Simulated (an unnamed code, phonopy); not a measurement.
## KF (Carobbiite): static energy against volume, fitted and tested on a withheld row

System: KF (Carobbiite), 1 K and 1 F in the cell, space group Fm-3m. From the study “KF (Carobbiite, Fm-3m): thermal expansion under pressure”.

Method: DFT RPBE, scalar-relativistic, plane waves, PAW (unnamed code).

The table, with one value held back:

| volume (Å³/atom) | static energy (meV/atom) |
| --- | --- |
| 20.215 | 9.00 |
| 20.52 | 5.65 |
| 20.711 | 3.98 |
| 21.219 | ? |
| 21.74 | 0.00 |
| 22.273 | 0.80 |
| 22.819 | 3.31 |

**Question.** Fit the rows given and predict the static energy at volume = 21.219 Å³/atom.

**Law.** Energy against volume follows the Birch–Murnaghan form, which is a polynomial in the Eulerian strain: third order, a cubic in t = (V/21.219)^(−2/3) − 1. In symbols, E = c0 + c1 t + c2 t² + c3 t³, with static energy in meV/atom.

**Fit.** Least squares on 6 rows gives c0 = 1.0218, c1 = 121.987, c2 = 3649.02 and c3 = 1017.22.

```csv
volume (Å³/atom),t,computed,fit,computed − fit
20.215,0.032843,9.00,9.000,0.000
20.52,0.022583,5.65,5.649,0.001
20.711,0.016286,3.98,3.981,-0.001
21.74,-0.016041,0.00,0.000,0.000
22.273,-0.031802,0.80,0.800,0.000
22.819,-0.047309,3.31,3.310,0.000
```

The slope vanishes at t = -0.01683, so the minimum lies at V = 21.219 × (1 + t)^(−3/2) = 21.77 Å³/atom. There B = V d²E/dV² = (4/9)(1 + t)² (d²E/dt²) / V = 22.8 GPa.

**Prediction.** At volume = 21.219 Å³/atom, t = 0, so the law predicts 1.022 meV/atom. The computed value is 1.02 meV/atom, within one unit of its last digit of the prediction. The row lies between fitted rows, so this is an interpolation. The miss is of the size of the rounding of the printed values.

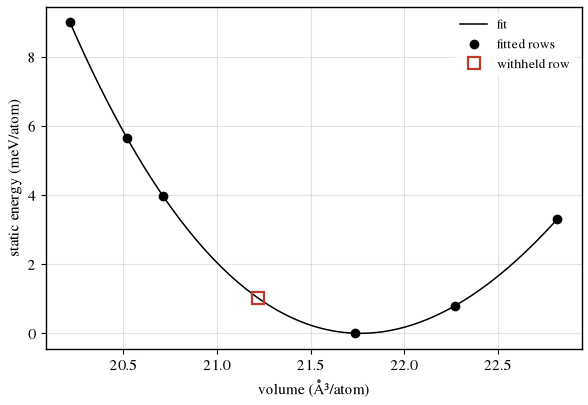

The rows, the fitted law and the withheld row.

Wall times in the study that this comes from, which may hold more runs than are used here (unnamed code, RPBE, KF, 2 atoms), all on 4 threads of Arm Neoverse V2, shared host:

| run | k-mesh | cutoff | q-mesh | runs | wall time |
| --- | --- | --- | --- | --- | --- |
| SCF | 6×6×6 | 420 eV | – | 1 | 0.29 s |
| cell relaxation | 8×8×8 | 420 eV | – | 4 | 0.81 to 2.2 s each |
| DFPT phonons and thermal expansion | 8×8×8 | 487.2 eV | 4×4×4 | 1 | 10 min |

[Logs are printed without paths, hosts, clocks, repeated set-up lines and the standing remarks that a program may print on its own settings, such as how far it seeks lower states.]

[Hosts, paths, dates, database ids (printed as entryN), source tags and the programs' standing remarks are cut or masked in the printed files.]

[A step with changed settings may run another functional than the one named; its input shows which.]
